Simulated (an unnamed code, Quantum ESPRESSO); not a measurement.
# Mode couplings of MnPd (P4/mmm) in a second program, part 3 of 4

Each step names its level of theory.

So far, highest frequency, solved or plainly interpolated (cm⁻¹): step 4 (phonons and couplings with ph.x: Fermi–Dirac smearing of …) 256. The relaxed cell has a = 2.889, c = 3.441 Å (conventional setting).

## Step 5: Resistivity: Fermi–Dirac smearing of 0.1 eV

The cheapest meshes give a first estimate and the cost of a run.

This step: DFT PBEsol, scalar-relativistic, plane waves, PAW (unnamed code).

Contents of input.yaml:

```yaml
crystal:
  lattice:
    - [2.889379576, 0.0, 0.0]
    - [0.0, 2.889379576, 0.0]
    - [0.0, 0.0, 3.4405837632]
  atoms:
    - { symbol: Mn, position: [0.0, 0.0, 0.0], spin: 4.2 }
    - { symbol: Pd, position: [0.5, 0.5, 0.5], spin: 0.42 }
kpoints:
  mp_grid: { grid: [6, 6, 4] }
hamiltonian:
  xc: pbesol
scf:
  occupations: { method: fermi_dirac, width: 0.1 }
output:
  eigenvalues: true
  populations: true
magnetization:
  spin_polarized: true
phonons:
  method: dfpt
  qmesh: [2, 2, 2]
  temperatures: { t_max: 1000, t_step: 50 }
  qpath:
    path:
      - [[0.0, 0.0, 0.0], [0.0, 0.5, 0.0], [0.5, 0.5, 0.0], [0.0, 0.0, 0.0], [0.0, 0.0, 0.5], [0.0, 0.5, 0.5], [0.5, 0.5, 0.5], [0.0, 0.0, 0.5]]
      - [[0.0, 0.5, 0.0], [0.0, 0.5, 0.5]]
      - [[0.5, 0.5, 0.0], [0.5, 0.5, 0.5]]
    npoints: 10
  electrical_resistivity:
    mesh: [8, 8, 8]
    temperatures: [20.0, 50.0, 77.0, 100.0, 150.0, 200.0, 300.0, 400.0, 600.0, 800.0]
  electron_occupations: "off"
```

Run with:

```bash
$ dft run input.yaml --threads 4 --pin off --max-ram 8192MiB --backend cpu --events-out ev --progress --plain --runs-dir out
```

Numbers of over 12 decimals in the logs are rounded to 6 here.

Log:

```text
[...]
Crystal: 2 atoms, lattice volume = 28.724 Å³
Basis set: ecut = 420 eV, 559 PW (Γ), exchange–correlation on 40×40×48 points (8 copies of the dense FFT grid, shifted against one another)
Bands: 23, of which v1, the nominal top of the filled ones, is band 17 counted from 1 (16 counted from 0)
Symmetry: 16 space group operations
[...]
k-points: 30 of 144
[...]
Starting moments: Σ|m| = 4.62 μB on 2 of 2 sites
[...]
SCF 1 converged in 12 iterations: F = -10775.546676 eV  dr2 = 6.79e-10
[...]
a single point of the input's cell can leave the moments in the input for a lower state (scf.lower_state_search): this run first made a single point of its cell. This run's own SCFs start from the density of the state that the single point found, with the moments in the input. The single point stayed on the moments in the input.
[...]
Stability of the state it starts from, as read at its close in the collinear treatment: not read negative (Ritz values of 1 − χ₀K, real part plus size of imaginary part, from 0.76 to 0.94, by its mixing steps under the symmetry group of the SCF that read it); its run was given moments
Starting moments: Σ|m| = 4.62 μB on 2 of 2 sites; this step starts from the density that it was given
iter 1 solved again at ethr=1.82e-8 eV; its pass at ethr=3.10e-3 eV (dr2=6.00e-6 eV) is discarded
SCF iter   1: F=—  HF=-10775.546674 eV  |F-HF|=—  |Δ(HF+E_count)|=         —  Δρ=8.48e-7 (↑8.48e-7 ↓7.74e-7)  dr2=2.04e-10  dr2_m=1.18e-10  M=4.363 μB ∫|m|=4.421 μB  β_m=0.65  ethr=1.82e-8  ⟨swp⟩=3.0  Hψ=9558  notcnv=0
eigensolver tolerance schedule: the retry pair's looser diagonalisation over-reported the residual by 29470.20 of it (diagonalisation noise at 0.21 of the residual, at the tolerance the schedule requests for it); recorded, not acted on — ethr = c·dr2/N_el stays at c = 1.0e-1
[...]
SCF iter   2: F=—  HF=-10775.546676 eV  |F-HF|=—  |Δ(HF+E_count)|=   1.58e-6  Δρ=3.86e-7 (↑3.86e-7 ↓2.20e-7)  dr2=5.93e-11  dr2_m=6.93e-12  M=4.363 μB ∫|m|=4.421 μB  β_m=0.41  ethr=1.00e-12  ⟨swp⟩=2.8  Hψ=2686  notcnv=0
[...]
SCF iter   4: F=-10775.546676 eV  HF=-10775.546676 eV  |F-HF|=1.82e-12  |Δ(HF+E_count)|=  7.28e-12  Δρ=7.51e-8 (↑7.43e-8 ↓7.51e-8)  dr2=2.47e-13  dr2_m=1.23e-12  M=4.363 μB ∫|m|=4.421 μB  ethr=1.00e-12  ⟨swp⟩=3.2  Hψ=5044  notcnv=0
SCF 2 converged in 4 iterations: F = -10775.546676 eV  dr2 = 2.47e-13
[...]
SCF iter   4: F=-10775.546676 eV  HF=-10775.546676 eV  |F-HF|=1.82e-12  |Δ(HF+E_count)|=  5.46e-12  Δρ=4.87e-8 (↑4.36e-8 ↓4.87e-8)  dr2=6.43e-13  dr2_m=2.32e-13  M=4.363 μB ∫|m|=4.421 μB  ethr=1.00e-12  ⟨swp⟩=2.4  Hψ=2803  notcnv=0
SCF 3 converged in 4 iterations: F = -10775.546676 eV  dr2 = 6.43e-13
phonons: the bands overlap, so this run is a metal and interpolates without the dipole-dipole term. If the crystal is really an insulator or semiconductor, its LO-TO splitting is missing
NSCF: frozen V_eff on 30 k-points
WARN: eigensolver did not converge in 6 slots of this pass, the one above among them; of largest residual over every band (σ=↑ k=22): 1 band(s) unlocked (lowest unlocked band 22, counted from 0; max residual 2.32e-5 eV among the unlocked bands, 2.32e-5 eV over every band); of lowest unlocked band (σ=↑ k=10): band 22
[...]
DFPT response loops at q = (0, 0, 0) (fractional): preconditioner auto → Kerker (q_TF=auto, 2.792 Å⁻¹) (partly filled bands, converged f_vac=0.000); β = 1.00, the filter's whole step (`scf.mixing.beta` (0.30) is not read by the response loops under this deck's `scf.mixing.preconditioner`; to damp them name `kerker` or `kerker_dos`, under which they read `scf.mixing.beta`, and type it under 1.00, their step now; both keys bind the ground state too); Broyden in place of MSR1
[...]
SCF iter   4: F=-10775.546676 eV  HF=-10775.546676 eV  |F-HF|=1.82e-12  |Δ(HF+E_count)|=  7.28e-12  Δρ=7.52e-8 (↑7.41e-8 ↓7.52e-8)  dr2=2.49e-13  dr2_m=1.23e-12  M=4.363 μB ∫|m|=4.421 μB  ethr=1.00e-12  ⟨swp⟩=1.4  Hψ=3117  notcnv=0
SCF 4 converged in 4 iterations: F = -10775.546676 eV  dr2 = 2.49e-13
[...]
SCF converged after 4 iterations
Magnetization: 4.3634 μB (18.6817 up, 14.3183 down)
Absolute magnetization: 4.4207 μB (∫|ρ↑−ρ↓|, with the PAW one-centre terms)
[...]
Per-site moments (μB) at R_I (Å): [(3.825914, 1.101743), (0.392324, 1.101743)]
Free energy (F): -10775.546676 eV
[...]
Internal energy: -10775.508398 eV  (E = F + TS)
E sigma→0 (E₀):  -10775.527537 eV
Entropy (-TS):   -0.038278 eV (-19.139 meV/atom)
Fermi energy:    18.134544 eV
[...]
--- Band table (eV; the first three rows and the last of 60) ---
  k-point 0 ↑: bands = [... 13 lower, 15.4875, 15.7017, 16.6150, 17.2333, 17.5096, 17.5096, 22.5259, 27.8587, ... 2 higher]
  k-point 1 ↑: bands = [... 13 lower, 15.2370, 15.7142, 16.4368, 16.8352, 16.8352, 16.9670, 19.3812, 29.5661, ... 2 higher]
  k-point 2 ↑: bands = [... 13 lower, 15.2532, 15.9908, 15.9908, 16.1622, 16.3553, 16.4797, 16.5474, 32.8842, ... 2 higher]
  k-point 29 ↓: bands = [... 13 lower, 17.3328, 17.3647, 17.3647, 20.3649, 20.9530, 26.4152, 26.4152, 26.4726, ... 2 higher]
--- Phonons (Γ-DFPT): 4 representative perturbations + reference (Σ response iterations 16) ---
  ASR residual: 1.695e-3 → 0.000e0 eV/Å²; symmetrization residual: 1.222e-7 eV/Å²
  ASR residual per site (eV/Å²): 1.70e-3 6.31e-4
  Γ frequencies (cm⁻¹): 0.00 0.00 0.00 186.79 186.79 227.70
--- Phonons (arbitrary-q DFPT): 6 irreducible q on the 2×2×2 mesh ---
  q = [0.0000, 0.0000, 0.0000] (star 1, of the zone-centre solve; hermiticity 3.54e-8, symmetrization 1.52e-12): -0.00 0.00 0.00 186.79 186.79 227.70
  q = [0.0000, 0.0000, -0.5000] (star 1, 4 solved perturbations in 156 linear systems a pass and spin channel, the states on 48 of 144 k-point pairs; hermiticity 7.03e-14, symmetrization 7.90e-13): 111.26 111.26 136.35 162.49 162.49 228.50
  q = [0.0000, -0.5000, 0.0000] (star 2, 6 solved perturbations on 48 of 144 k-point pairs; hermiticity 1.34e-13, symmetrization 4.72e-14): 124.24 129.68 152.74 181.63 195.42 264.68
[...]
sum rule: each row above includes the acoustic sum rule's correction from the zone centre's row sums; it moved no ω² by more than (2.90 cm⁻¹)²
  mesh force constants: q→R imaginary residual 2.37e-17; ASR residual 1.695e-3 → 0.000e0 eV/Å²; symmetrization residual 5.329e-15 eV/Å²
  interpolated dispersion: 93 rows × 6 modes
  density of states and harmonic sums: on the 22×22×18 q-mesh, interpolated from the force constants of a 2×2×2 supercell (no non-analytic term)
  largest difference from the sums on the solved wave vectors: F 7.04e-2 eV, S 1.03e-4 and C_V 3.23e-5 eV/K
  zero-point energy: 0.060848 eV/cell   skipped modes (ω ≤ 0): 3   left out of the sums: 5.74e-5 of the cell's modes: C_V's classical limit lies that fraction below 3 k_B per atom; for a crystal, a wire or a layer, F and S can be off by more, and a phonons.interpolated_qmesh denser along its periods is the remedy for the sampling
--- Electrical resistivity: potentials and phonons of a 2×2×2 supercell ---
  scattering by harmonic phonons alone, with no dipole-dipole term; scattering by other electrons, impurities, surfaces and spin disorder is left out, and so is spin–orbit coupling
  the resistivity is that of a variational response, whose dependence on the energy is improved iteratively
  at the Fermi level of each mesh (of a tensor a third of its trace):
           mesh   spin    states/(eV spin)  plasma energy (eV)         λ      λ_tr    ħω_log (meV)
          8×8×8     up              0.6992              3.8974    0.1196    0.1603          19.742
          8×8×8   down              0.5768              3.2463    0.1889    0.1981          16.009
          4×4×4     up              0.9667              2.8194    0.1942    0.3207          20.045
          4×4×4   down              0.7253              2.2306    0.2437    0.2826          14.514
  resistivity on the deck's mesh, µΩ·cm:
     T (K)       trace/3  mesh converged            xx            yy            zz    lowest order   relaxation time
     20.00     6.1930e-3              no     6.9477e-3     6.9477e-3     4.6837e-3       1.5955e-2         6.8256e-3
     50.00     2.6301e-1              no     2.9601e-1     2.9601e-1     1.9701e-1       4.0535e-1         2.6406e-1
     77.00     8.0098e-1              no     9.1885e-1     9.1885e-1     5.6525e-1        1.0519e0         7.9808e-1
    100.00      1.3623e0              no      1.5788e0      1.5789e0     9.2924e-1        1.6496e0          1.3587e0
    150.00      2.5682e0              no      3.0053e0      3.0053e0      1.6939e0        2.8656e0          2.5701e0
    200.00      3.6201e0              no      4.2425e0      4.2425e0      2.3754e0        3.9433e0          3.6299e0
    300.00      5.3872e0              no      6.2975e0      6.2975e0      3.5666e0        5.8696e0          5.4100e0
    400.00      7.0085e0              no      8.1724e0      8.1724e0      4.6808e0        7.6748e0          7.0407e0
    600.00      1.0180e1              no      1.1837e1      1.1837e1      6.8654e0        1.1211e1          1.0227e1
    800.00      1.3377e1              no      1.5536e1      1.5536e1      9.0581e0        1.4800e1          1.3433e1
  mean free path at 20 K (of a tensor a third of its trace): 55220 nm by what each carries, 24738 by the Fermi surface alone
  Hall coefficient in a weak field at 20 K (a third of the trace): -9.364e-11 m³/C (how far it moves between the two finest meshes is not known); by each state's relaxation time: -1.060e-10 m³/C; by a constant relaxation time: -8.864e-11 m³/C
[...]
the resistivity times a path that all electrons share, by the Fermi surface of the deck's mesh alone (a third of the trace): 1.601e-15 Ω·m²
  not converged in the mesh (λ; λ_tr; the resistivity at 20 K by 260.97 %; the resistivity at 50 K by 284.78 %; the resistivity at 77 K by 272.07 %; the resistivity at 100 K by 265.16 %; the resistivity at 150 K by 253.10 %; the resistivity at 200 K by 252.26 %; the resistivity at 300 K by 248.12 %; the resistivity at 400 K by 242.42 %; the resistivity at 600 K by 224.99 %; the resistivity at 800 K by 213.91 %): betw [...]
  vibrations of 8 cells: unjudged by the run; compare a larger repeat
  the changes of the potential over all sites missed a rigid shift's by 0.00 % (the site terms' by 0.05 %)
  between the force constants' wavevectors the phonons are obtained by Fourier interpolation alone: phonons.electron_occupations is off
--- Löwdin populations: 2 sites ---
  site symbol       q [e]    m [muB]
     0     Mn     14.9364     4.0341
     1     Pd     17.3874     0.3674
  spilling = 0.020489 (of n_electrons = 33.000000)
```

Wall time 70 s (4 threads of Arm Neoverse V2, shared host); peak memory 0.6 GiB.

Numbers from this step:

```yaml
magnetization: 4.363 μB
absolute_magnetization: 4.421 μB
site_moments: 3.826, 0.3923 μB
zero_point_energy: 0.06085 eV/cell
share_of_imaginary_modes_in_the_plain_interpolation_between_solved_wavevectors: 0
highest_frequency_solved_or_plainly_interpolated: 264.7 cm⁻¹
debye_temperature_second_moment: 321 K
resistivity_at_300_k: 5.387 μΩ cm, mean of the axes
resistivity_times_mean_free_path: 20.37, 20.37, 7.297 × 10⁻¹⁶ Ω m² (xx, yy, zz)
coupling_lambda_by_branch: 0.0444, 0.0187, 0.0134, 0.0374, 0.0204, 0.0166 (branches by rank of frequency)
coupling_constant_lambda_spin_up: 0.1196
coupling_constant_lambda_spin_down: 0.1889
log_mean_phonon_energy_omega_log_spin_up: 19.74 meV
log_mean_phonon_energy_omega_log_spin_down: 16.01 meV
density_of_states_at_the_fermi_level_spin_up: 0.6992 states/eV a spin and cell
density_of_states_at_the_fermi_level_spin_down: 0.5768 states/eV a spin and cell
```

Solved on the 2×2×2 mesh alone; all other wavevectors are interpolated. Phonon branches along the path, in cm⁻¹:

| point | branch 1 | branch 2 | branch 3 | branch 4 | branch 5 | branch 6 |
| --- | --- | --- | --- | --- | --- | --- |
| Γ | 0 | 0 | 0 | 187 | 187 | 228 |
| X | 124 | 130 | 153 | 182 | 195 | 265 |
| M | 127 | 150 | 150 | 179 | 246 | 246 |
| Γ | 0 | 0 | 0 | 187 | 187 | 228 |
| Z | 111 | 111 | 136 | 162 | 162 | 228 |
| R | 57 | 94 | 121 | 152 | 236 | 254 |
| A | 119 | 174 | 174 | 179 | 227 | 227 |
| Z | 111 | 111 | 136 | 162 | 162 | 228 |
| jump to X | 124 | 130 | 153 | 182 | 195 | 265 |
| R | 57 | 94 | 121 | 152 | 236 | 254 |
| jump to M | 127 | 150 | 150 | 179 | 246 | 246 |
| A | 119 | 174 | 174 | 179 | 227 | 227 |

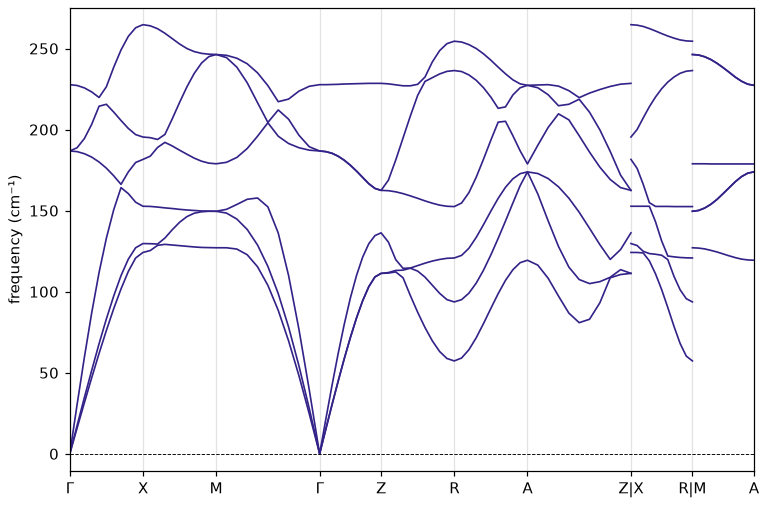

Phonon branches along the path.

One curve a spin channel. Table of Eliashberg function α²F by phonon energy:

| phonon energy (meV) | α²F up | α²F tr up | α²F down | α²F tr down |
| --- | --- | --- | --- | --- |
| 5 | 3.0e-4 | 2.0e-4 | 0.00170 | 8.0e-4 |
| 10 | 0.0225 | 0.0435 | 0.0712 | 0.0859 |
| 15 | 0.0220 | 0.0530 | 0.124 | 0.0998 |
| 20 | 0.0153 | 0.0283 | 0.0250 | 0.0372 |
| 25 | 0.0519 | 0.0823 | 0.054 | 0.0633 |
| 30 | 0.0349 | 0.0653 | 0.0717 | 0.0588 |

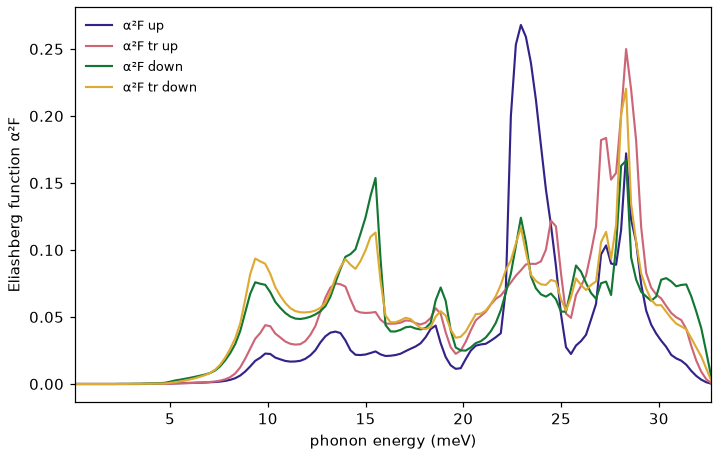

Eliashberg function α²F, plotted against phonon energy.

Phonon-limited, linearised Boltzmann equation on a 8x8x8 mesh. Resistivity against temperature; values in μΩ cm:

| temperature (K) | along x | along z |
| --- | --- | --- |
| 20 | 0.00695 | 0.00468 |
| 50 | 0.296 | 0.197 |
| 77 | 0.919 | 0.565 |
| 100 | 1.58 | 0.929 |
| 150 | 3.00 | 1.69 |
| 200 | 4.24 | 2.38 |
| 300 | 6.30 | 3.57 |
| 400 | 8.17 | 4.68 |
| 600 | 11.8 | 6.87 |
| 800 | 15.5 | 9.06 |

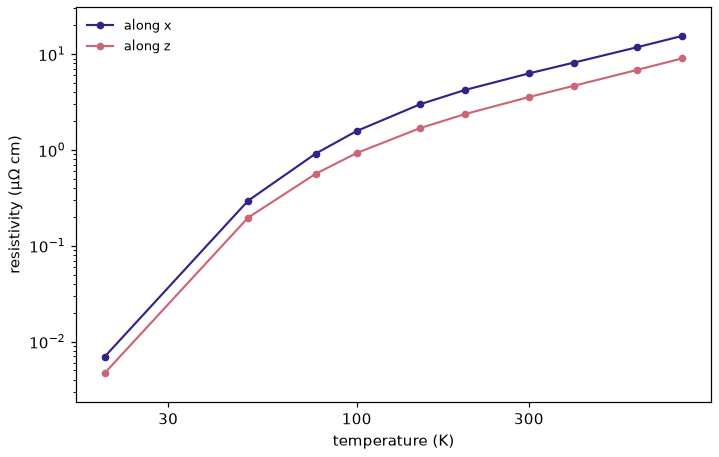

Resistivity against temperature.

Resistivity, by row:

| T (K) | ρ_xx (μΩ cm) | ρ_yy | ρ_zz | ρ by Ziman's lowest order, mean | ρ by relaxation times, mean | within 2 % of the coarser mesh |
| --- | --- | --- | --- | --- | --- | --- |
| 20 | 0.006948 | 0.006948 | 0.004684 | 0.01596 | 0.006826 | no |
| 50 | 0.296 | 0.296 | 0.197 | 0.4053 | 0.2641 | no |
| 77 | 0.9188 | 0.9188 | 0.5653 | 1.052 | 0.7981 | no |
| 100 | 1.579 | 1.579 | 0.9292 | 1.65 | 1.359 | no |
| 150 | 3.005 | 3.005 | 1.694 | 2.866 | 2.57 | no |
| 200 | 4.242 | 4.242 | 2.375 | 3.943 | 3.63 | no |
| 300 | 6.297 | 6.297 | 3.567 | 5.87 | 5.41 | no |
| 400 | 8.172 | 8.172 | 4.681 | 7.675 | 7.041 | no |
| 600 | 11.84 | 11.84 | 6.865 | 11.21 | 10.23 | no |
| 800 | 15.54 | 15.54 | 9.058 | 14.8 | 13.43 | no |

Some points of the scattering mesh along the symmetry lines, up to three branches each (those of largest λ), at most 39 rows; the frequencies are those of the scattering step, which can differ from the solved and plainly interpolated ones; single rows converge slowly. Mode couplings:

| q1 | q2 | q3 | branch | ħω (meV) | λ_q | half width (meV) |
| --- | --- | --- | --- | --- | --- | --- |
| 0 | 0.5 | 0 | 2 | 16.08 | 0.056 | 0.029 |
| 0 | 0.5 | 0 | 3 | 18.94 | 0.0338 | 0.0243 |
| 0 | 0.5 | 0 | 6 | 32.82 | 0.0743 | 0.16 |
| 0.5 | 0.5 | 0 | 1 | 15.76 | 0.128 | 0.0636 |
| 0.5 | 0.5 | 0 | 2 | 18.55 | 0.00977 | 0.00674 |
| 0.5 | 0.5 | 0 | 3 | 18.55 | 0.00977 | 0.00674 |
| 0 | 0 | 0.125 | 1 | 4.64 | 0.0588 | 0.00253 |
| 0 | 0 | 0.125 | 2 | 4.64 | 0.0588 | 0.00253 |
| 0 | 0 | 0.125 | 4 | 22.88 | 0.0555 | 0.0582 |
| 0 | 0.125 | 0.5 | 1 | 13.97 | 0.0253 | 0.00991 |
| 0 | 0.125 | 0.5 | 2 | 14.11 | 0.0135 | 0.00541 |
| 0 | 0.125 | 0.5 | 4 | 19.97 | 0.015 | 0.012 |
| 0.125 | 0.5 | 0.5 | 1 | 8.39 | 0.0783 | 0.011 |
| 0.125 | 0.5 | 0.5 | 2 | 12.64 | 0.0574 | 0.0184 |
| 0.125 | 0.5 | 0.5 | 5 | 28.79 | 0.0257 | 0.0427 |
| 0.375 | 0.375 | 0.5 | 1 | 12.77 | 0.0292 | 0.00955 |
| 0.375 | 0.375 | 0.5 | 4 | 25.52 | 0.0225 | 0.0293 |
| 0.375 | 0.375 | 0.5 | 6 | 28.2 | 0.0516 | 0.0822 |
| 0 | 0.5 | 0.125 | 1 | 15.16 | 0.0534 | 0.0246 |
| 0 | 0.5 | 0.125 | 3 | 18.93 | 0.0429 | 0.0308 |
| 0 | 0.5 | 0.125 | 5 | 26.13 | 0.0292 | 0.04 |
| 0.5 | 0.5 | 0 | 1 | 15.76 | 0.128 | 0.0636 |
| 0.5 | 0.5 | 0 | 2 | 18.55 | 0.00977 | 0.00674 |
| 0.5 | 0.5 | 0 | 3 | 18.55 | 0.00977 | 0.00674 |
| 0.5 | 0.5 | 0.5 | 4 | 22.17 | 2.66 | 2.62 |
| 0.5 | 0.5 | 0.5 | 5 | 28.18 | 0.0759 | 0.121 |
| 0.5 | 0.5 | 0.5 | 6 | 28.18 | 0.0759 | 0.121 |

(Continued in part 4 of 4.)

[Logs are printed without paths, hosts, clocks, repeated set-up lines and the standing remarks that a program may print on its own settings, such as how far it seeks lower states.]

[Hosts, paths, dates, database ids (printed as entryN), source tags and the programs' standing remarks are cut or masked in the printed files.]

[This study's Quantum ESPRESSO runs used version 7.5.]
